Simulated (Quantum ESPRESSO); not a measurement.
# Fe3Ge: orders under volume

How does volume change the magnetic state of Fe3Ge?

Calculated with Quantum ESPRESSO 7.5; PBE; plane waves with GBRV 1.5 PBE potentials, no spin-orbit coupling.

## 1. Set-up

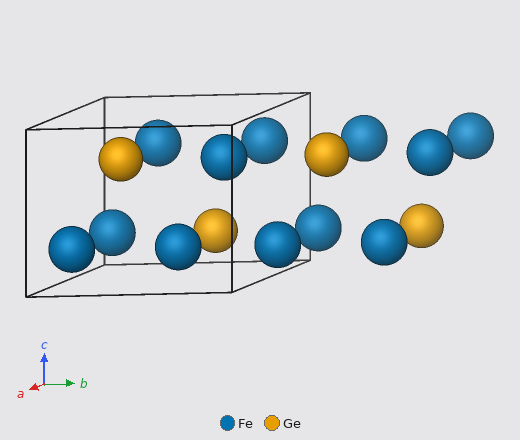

The starting structure, seen slightly off an axis (iron blue, germanium orange). 1×2×1 cells are drawn.

The cell comes from the Crystallography Open Database.

## 2. Volume 0.92, ferro ++++++

All lengths scale alike; the factor is that of the volume. Atoms keep their fractional places. Seeded atoms are those given a starting moment.

Input file pw.in:

```
&CONTROL
  calculation = 'scf'
  prefix = 'pwscf'
  outdir = './tmp'
  pseudo_dir = './pseudo'
  disk_io = 'nowf'
  tprnfor = .true.
  tstress = .true.
/
&SYSTEM
  ibrav = 0
  celldm(1) = 8
  nat = 8
  ntyp = 2
  ecutwfc = 40
  ecutrho = 280
  nbnd = 85
  occupations = 'smearing'
  smearing = 'fd'
  degauss = 0.00367493
  nspin = 2
  starting_magnetization(1) = 0.175
  starting_magnetization(2) = 0
/
&ELECTRONS
  conv_thr = 1.6d-08
  electron_maxstep = 150
  mixing_beta = 0.3
/
ATOMIC_SPECIES
Fe     55.8450 fe_pbe_v1.5.uspp.F.UPF
Ge     72.6300 ge_pbe_v1.4.uspp.F.UPF
CELL_PARAMETERS alat
   1.1875302684878    0.0000000000000    0.0000000000000
  -0.5937651342427    1.0284313802815    0.0000000000000
   0.0000000000000    0.0000000000000    0.9699657174609
ATOMIC_POSITIONS crystal
Fe      0.8390000000    0.6780000000    0.2500000000
Fe      0.1610000000    0.8390000000    0.7500000000
Fe      0.3220000000    0.1610000000    0.2500000000
Fe      0.1610000000    0.3220000000    0.7500000000
Fe      0.8390000000    0.1610000000    0.2500000000
Fe      0.6780000000    0.8390000000    0.7500000000
Ge      0.3333333333    0.6666666667    0.2500000000
Ge      0.6666666667    0.3333333333    0.7500000000
K_POINTS automatic
6 6 6 0 0 0
```

On the command line:

```sh
OMP_NUM_THREADS=1 mpirun -n 4 pw.x -nk 4 -in pw.in > pw.out
```

The program printed:

```text
Program PWSCF v.7.5 starts

     Message from routine setup:
     using ibrav=0 with symmetry is DISCOURAGED, use correct ibrav instead

     K-points division:     npool     =       4
     Subspace diagonalization in iterative solution of the eigenvalue problem:

     bravais-lattice index     =            0
     lattice parameter (alat)  =       8.0000  a.u.
     unit-cell volume          =     606.5217 (a.u.)^3
     number of atoms/cell      =            8
     number of atomic types    =            2
     number of electrons       =       124.00
     number of Kohn-Sham states=           85
     kinetic-energy cutoff     =      40.0000  Ry
     charge density cutoff     =     280.0000  Ry
     scf convergence threshold =      1.6E-08
     mixing beta               =       0.3000
     number of iterations used =            8  plain     mixing
     Exchange-correlation=  SLA  PW   PBX  PBC
                           (   1   4   3   4   0   0   0)

     celldm(1)=   8.000000  celldm(2)=   0.000000  celldm(3)=   0.000000
     celldm(4)=   0.000000  celldm(5)=   0.000000  celldm(6)=   0.000000

     crystal axes: (cart. coord. in units of alat)
               a(1) = (   1.187530   0.000000   0.000000 )
               a(2) = (  -0.593765   1.028431   0.000000 )
               a(3) = (   0.000000   0.000000   0.969966 )

     reciprocal axes: (cart. coord. in units 2 pi/alat)
               b(1) = (  0.842084  0.486177 -0.000000 )
               b(2) = (  0.000000  0.972355  0.000000 )
               b(3) = (  0.000000 -0.000000  1.030964 )

     PseudoPot. # 1 for Fe read from file:
     fe_pbe_v1.5.uspp.F.UPF
     Pseudo is Ultrasoft + core correction, Zval = 16.0

     PseudoPot. # 2 for Ge read from file:
     ge_pbe_v1.4.uspp.F.UPF
     Pseudo is Ultrasoft + core correction, Zval = 14.0

     atomic species   valence    mass     pseudopotential
     Fe               16.00    55.84500     Fe( 1.00)
     Ge               14.00    72.63000     Ge( 1.00)

     Starting magnetic structure
     atomic species   magnetization
     Fe              0.175
     Ge              0.000

     24 Sym. Ops., with inversion, found (12 have fractional translation)

   Cartesian axes

     site n.     atom                  positions (alat units)
         1        Fe     tau(   1) = (   0.5937651   0.6972765   0.2424914  )
         2        Fe     tau(   2) = (  -0.3069766   0.8628539   0.7274743  )
         3        Fe     tau(   3) = (   0.2867886   0.1655775   0.2424914  )
         4        Fe     tau(   4) = (   0.0000000   0.3311549   0.7274743  )
         5        Fe     tau(   5) = (   0.9007417   0.1655775   0.2424914  )
         6        Fe     tau(   6) = (   0.3069766   0.8628539   0.7274743  )
         7        Ge     tau(   7) = (  -0.0000000   0.6856209   0.2424914  )
         8        Ge     tau(   8) = (   0.5937651   0.3428105   0.7274743  )

     number of k points=    28  Fermi-Dirac smearing, width (Ry)=  0.0037
                       cart. coord. in units 2pi/alat
        k(    1) = (   0.0000000   0.0000000   0.0000000), wk =   0.0046296
        k(    2) = (   0.0000000   0.0000000   0.1718274), wk =   0.0092593
        k(    3) = (   0.0000000   0.0000000   0.3436548), wk =   0.0092593
        k(    4) = (   0.0000000   0.0000000  -0.5154821), wk =   0.0046296
        k(    5) = (   0.0000000   0.1620591   0.0000000), wk =   0.0277778
        [... 23 further k-points ...]

     Dense  grid:    48023 G-vectors     FFT dimensions: (  54,  54,  48)

     Smooth grid:    20833 G-vectors     FFT dimensions: (  40,  40,  32)

     Check: negative core charge=   -0.000050
     Generating pointlists ...
     new r_m :   0.2366 (alat units)  1.8928 (a.u.) for type    1
     new r_m :   0.2450 (alat units)  1.9598 (a.u.) for type    2

     Initial potential from superposition of free atoms

     starting charge     117.9982, renormalised to     124.0000
     Starting wfcs are   96 randomized atomic wfcs

     Self-consistent Calculation

     iteration #  1     ecut=    40.00 Ry     beta= 0.30
     Davidson diagonalization with overlap
     ethr =  1.00E-02,  avg # of iterations =  3.1

     total energy              =   -1928.64548516 Ry
     estimated scf accuracy    <       6.78499097 Ry

     total magnetization       =    12.09 Bohr mag/cell
     absolute magnetization    =    12.53 Bohr mag/cell

     iteration #  2     ecut=    40.00 Ry     beta= 0.30
     Davidson diagonalization with overlap
     ethr =  5.47E-03,  avg # of iterations =  2.0

     total energy              =   -1929.30926704 Ry
     estimated scf accuracy    <       0.60868683 Ry

     total magnetization       =    12.59 Bohr mag/cell
     absolute magnetization    =    13.22 Bohr mag/cell

     [... further iterations left out ...]

     iteration # 11     ecut=    40.00 Ry     beta= 0.30
     Davidson diagonalization with overlap
     ethr =  1.81E-10,  avg # of iterations =  2.1

     total energy              =   -1929.41272183 Ry
     estimated scf accuracy    <       0.00000022 Ry

     total magnetization       =    12.30 Bohr mag/cell
     absolute magnetization    =    13.18 Bohr mag/cell

     iteration # 12     ecut=    40.00 Ry     beta= 0.30
     Davidson diagonalization with overlap
     ethr =  1.80E-10,  avg # of iterations =  1.5

     Magnetic moment per site  (integrated on atomic sphere of radius R)
     atom   1 (R=0.237)  charge= 14.4225  magn=  2.0884
     atom   2 (R=0.237)  charge= 14.4225  magn=  2.0884
     atom   3 (R=0.237)  charge= 14.4225  magn=  2.0884
     atom   4 (R=0.237)  charge= 14.4225  magn=  2.0884
     atom   5 (R=0.237)  charge= 14.4225  magn=  2.0884
     atom   6 (R=0.237)  charge= 14.4225  magn=  2.0884
     atom   7 (R=0.245)  charge= 12.1035  magn= -0.1028
     atom   8 (R=0.245)  charge= 12.1035  magn= -0.1028

     End of self-consistent calculation

     [... lines left out ...]
     the Fermi energy is    19.3930 ev

!    total energy              =   -1929.41272209 Ry
     estimated scf accuracy    <          7.5E-09 Ry
     smearing contrib. (-TS)   =      -0.00278530 Ry
     internal energy E=F+TS    =   -1929.40993679 Ry

     The total energy is F=E-TS. E is the sum of the following terms:
     one-electron contribution =    -847.16016051 Ry
     hartree contribution      =     521.23247114 Ry
     xc contribution           =    -292.82776038 Ry
     ewald contribution        =   -1310.65448703 Ry

     total magnetization       =    12.30 Bohr mag/cell
     absolute magnetization    =    13.18 Bohr mag/cell

     convergence has been achieved in  12 iterations

     Forces acting on atoms (cartesian axes, Ry/au):

     atom    1 type  1   force =    -0.00000000   -0.01411641   -0.00000000
     atom    2 type  1   force =     0.01222517   -0.00705820   -0.00000000
     atom    3 type  1   force =     0.01222517    0.00705820   -0.00000000
     atom    4 type  1   force =     0.00000000    0.01411641    0.00000000
     atom    5 type  1   force =    -0.01222517    0.00705820    0.00000000
     atom    6 type  1   force =    -0.01222517   -0.00705820    0.00000000
     atom    7 type  2   force =    -0.00000000   -0.00000000    0.00000000
     atom    8 type  2   force =     0.00000000    0.00000000    0.00000000

     Total force =     0.034578     Total SCF correction =     0.000167

     Computing stress (Cartesian axis) and pressure

          total   stress  (Ry/bohr**3)                   (kbar)     P=      143.50
   0.00097096  -0.00000000  -0.00000000          142.83       -0.00       -0.00
  -0.00000000   0.00097096   0.00000000           -0.00      142.83        0.00
  -0.00000000   0.00000000   0.00098449           -0.00        0.00      144.82

=------------------------------------------------------------------------------=
   JOB DONE.
=------------------------------------------------------------------------------=
```

The job ended after 87 s (4 MPI ranks of Arm Neoverse V1, shared host; peak memory 0.7 GiB).

Spin moment in the atom's sphere by atom:

```tsv
atom	spin moment in the atom's sphere (μB)
Fe1	2.09
Fe2	2.09
Fe3	2.09
Fe4	2.09
Fe5	2.09
Fe6	2.09
Ge7	-0.10
Ge8	-0.10
```

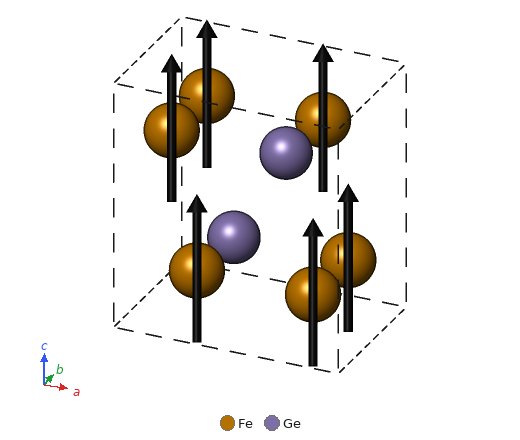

Spin moment in the atom's sphere as arrows, the longest 2.09 μB. Up and down stand for the sign. Arrows give size and sign along the axis of quantisation, drawn up and down the page.

Read from the output:

```
smearing term TS       : 0.03790 eV
pressure               : 14.35 GPa
magnetization          : 12.30 μB
absolute magnetization : 13.18 μB
final state            : ferromagnetic
```

## 3. Volume 0.92, antiferro +++---

Input file pw.in:

```
&CONTROL
  calculation = 'scf'
  prefix = 'pwscf'
  outdir = './tmp'
  pseudo_dir = './pseudo'
  disk_io = 'nowf'
  tprnfor = .true.
  tstress = .true.
/
&SYSTEM
  ibrav = 0
  celldm(1) = 8
  nat = 8
  ntyp = 3
  ecutwfc = 40
  ecutrho = 280
  nbnd = 77
  occupations = 'smearing'
  smearing = 'fd'
  degauss = 0.00367493
  nspin = 2
  starting_magnetization(1) = 0.175
  starting_magnetization(2) = -0.175
  starting_magnetization(3) = 0
/
&ELECTRONS
  conv_thr = 1.6d-08
  electron_maxstep = 150
  mixing_beta = 0.3
/
ATOMIC_SPECIES
Fe1    55.8450 fe_pbe_v1.5.uspp.F.UPF
Fe2    55.8450 fe_pbe_v1.5.uspp.F.UPF
Ge     72.6300 ge_pbe_v1.4.uspp.F.UPF
CELL_PARAMETERS alat
   1.1875302684878    0.0000000000000    0.0000000000000
  -0.5937651342427    1.0284313802815    0.0000000000000
   0.0000000000000    0.0000000000000    0.9699657174609
ATOMIC_POSITIONS crystal
Fe1     0.8390000000    0.6780000000    0.2500000000
Fe1     0.1610000000    0.8390000000    0.7500000000
Fe1     0.3220000000    0.1610000000    0.2500000000
Fe2     0.1610000000    0.3220000000    0.7500000000
Fe2     0.8390000000    0.1610000000    0.2500000000
Fe2     0.6780000000    0.8390000000    0.7500000000
Ge      0.3333333333    0.6666666667    0.2500000000
Ge      0.6666666667    0.3333333333    0.7500000000
K_POINTS automatic
6 6 6 0 0 0
```

The program printed:

```text
     [... lines left out ...]
Program PWSCF v.7.5 starts
     [... lines left out ...]
     number of atoms/cell      =            8
     [... lines left out ...]
     number of electrons       =       124.00
     number of Kohn-Sham states=           77
     kinetic-energy cutoff     =      40.0000  Ry
     charge density cutoff     =     280.0000  Ry
     scf convergence threshold =      1.6E-08
     [... lines left out ...]
      4 Sym. Ops. (no inversion) found ( 2 have fractional translation)
     [... lines left out ...]
     number of k points=    52  Fermi-Dirac smearing, width (Ry)=  0.0037
     [... lines left out ...]
     iteration # 25     ecut=    40.00 Ry     beta= 0.30
     [... lines left out ...]
     Magnetic moment per site  (integrated on atomic sphere of radius R)
     atom   1 (R=0.237)  charge= 14.4135  magn=  1.7807
     atom   2 (R=0.237)  charge= 14.4306  magn=  1.6529
     atom   3 (R=0.237)  charge= 14.4135  magn=  1.7807
     atom   4 (R=0.237)  charge= 14.4135  magn= -1.7807
     atom   5 (R=0.237)  charge= 14.4306  magn= -1.6529
     atom   6 (R=0.237)  charge= 14.4135  magn= -1.7807
     atom   7 (R=0.245)  charge= 12.1024  magn=  0.0016
     atom   8 (R=0.245)  charge= 12.1024  magn= -0.0016
     [... lines left out ...]
     the Fermi energy is    19.2229 ev
!    total energy              =   -1929.35131026 Ry
     estimated scf accuracy    <          3.8E-09 Ry
     smearing contrib. (-TS)   =      -0.00535490 Ry
     [... lines left out ...]
     total magnetization       =    -0.00 Bohr mag/cell
     absolute magnetization    =    10.94 Bohr mag/cell
     convergence has been achieved in  25 iterations
     [... lines left out ...]
     Total force =     0.063042     Total SCF correction =     0.000062
     [... lines left out ...]
          total   stress  (Ry/bohr**3)                   (kbar)     P=      106.45
     [... lines left out ...]
```

The job ended after 4.3 min (4 MPI ranks; peak memory 0.81 GiB; 17 min of CPU time).

Spin moment in the atom's sphere by atom:

```tsv
atom	spin moment in the atom's sphere (μB)
Fe1	1.78
Fe2	1.65
Fe3	1.78
Fe4	-1.78
Fe5	-1.65
Fe6	-1.78
Ge7	0.00
Ge8	0.00
```

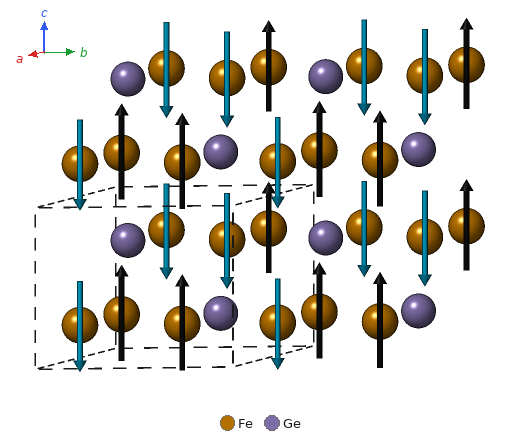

Spin moment in the atom's sphere as arrows, the longest 1.78 μB. Up and down stand for the sign. Arrows give size and sign along the axis of quantisation, drawn up and down the page. The two directions have two colours. 1×2×2 cells are drawn.

Read from the output:

```
smearing term TS       : 0.07286 eV
pressure               : 10.64 GPa
magnetization          : 0 μB
absolute magnetization : 10.94 μB
final state            : antiferromagnetic
```

## 4. Volume 0.92, no spin polarisation

Input file pw.in:

```
&CONTROL
  calculation = 'scf'
  prefix = 'pwscf'
  outdir = './tmp'
  pseudo_dir = './pseudo'
  disk_io = 'nowf'
  tprnfor = .true.
  tstress = .true.
/
&SYSTEM
  ibrav = 0
  celldm(1) = 8
  nat = 8
  ntyp = 2
  ecutwfc = 40
  ecutrho = 280
  nbnd = 77
  occupations = 'smearing'
  smearing = 'fd'
  degauss = 0.00367493
/
&ELECTRONS
  conv_thr = 1.6d-08
  electron_maxstep = 150
  mixing_beta = 0.3
/
ATOMIC_SPECIES
Fe     55.8450 fe_pbe_v1.5.uspp.F.UPF
Ge     72.6300 ge_pbe_v1.4.uspp.F.UPF
CELL_PARAMETERS alat
   1.1875302684878    0.0000000000000    0.0000000000000
  -0.5937651342427    1.0284313802815    0.0000000000000
   0.0000000000000    0.0000000000000    0.9699657174609
ATOMIC_POSITIONS crystal
Fe      0.8390000000    0.6780000000    0.2500000000
Fe      0.1610000000    0.8390000000    0.7500000000
Fe      0.3220000000    0.1610000000    0.2500000000
Fe      0.1610000000    0.3220000000    0.7500000000
Fe      0.8390000000    0.1610000000    0.2500000000
Fe      0.6780000000    0.8390000000    0.7500000000
Ge      0.3333333333    0.6666666667    0.2500000000
Ge      0.6666666667    0.3333333333    0.7500000000
K_POINTS automatic
6 6 6 0 0 0
```

The program printed:

```text
     [... lines left out ...]
Program PWSCF v.7.5 starts
     [... lines left out ...]
     number of atoms/cell      =            8
     [... lines left out ...]
     number of electrons       =       124.00
     number of Kohn-Sham states=           77
     kinetic-energy cutoff     =      40.0000  Ry
     charge density cutoff     =     280.0000  Ry
     scf convergence threshold =      1.6E-08
     [... lines left out ...]
     24 Sym. Ops., with inversion, found (12 have fractional translation)
     [... lines left out ...]
     number of k points=    28  Fermi-Dirac smearing, width (Ry)=  0.0037
     [... lines left out ...]
     iteration # 11     ecut=    40.00 Ry     beta= 0.30
     [... lines left out ...]
     the Fermi energy is    18.9680 ev
!    total energy              =   -1929.28548604 Ry
     estimated scf accuracy    <          3.3E-09 Ry
     smearing contrib. (-TS)   =      -0.01432951 Ry
     [... lines left out ...]
     convergence has been achieved in  11 iterations
     [... lines left out ...]
     Total force =     0.063302     Total SCF correction =     0.000484
     [... lines left out ...]
          total   stress  (Ry/bohr**3)                   (kbar)     P=       -4.37
     [... lines left out ...]
```

It took 38 s on 4 MPI ranks; peak memory 0.51 GiB; 2.5 min of CPU time.

Read from the output:

```
smearing term TS : 0.1950 eV
pressure         : -0.4366 GPa
final state      : non-magnetic (no spin polarisation)
```

(Part 1 of 2 ends here.)

[Logs and program files are shortened in this print: banners, set-up blocks, solver, clock and traceback lines can be left out without a mark of their own.]

[Logs are printed without paths, hosts, clocks, repeated set-up lines and the standing remarks that a program may print on its own settings, such as how far it seeks lower states.]

[Hosts, paths, dates, database ids (printed as entryN), source tags and the programs' standing remarks are cut or masked in the printed files.]

[Where a cell is said to come from a database of computed structures, the database is the Materials Project.]
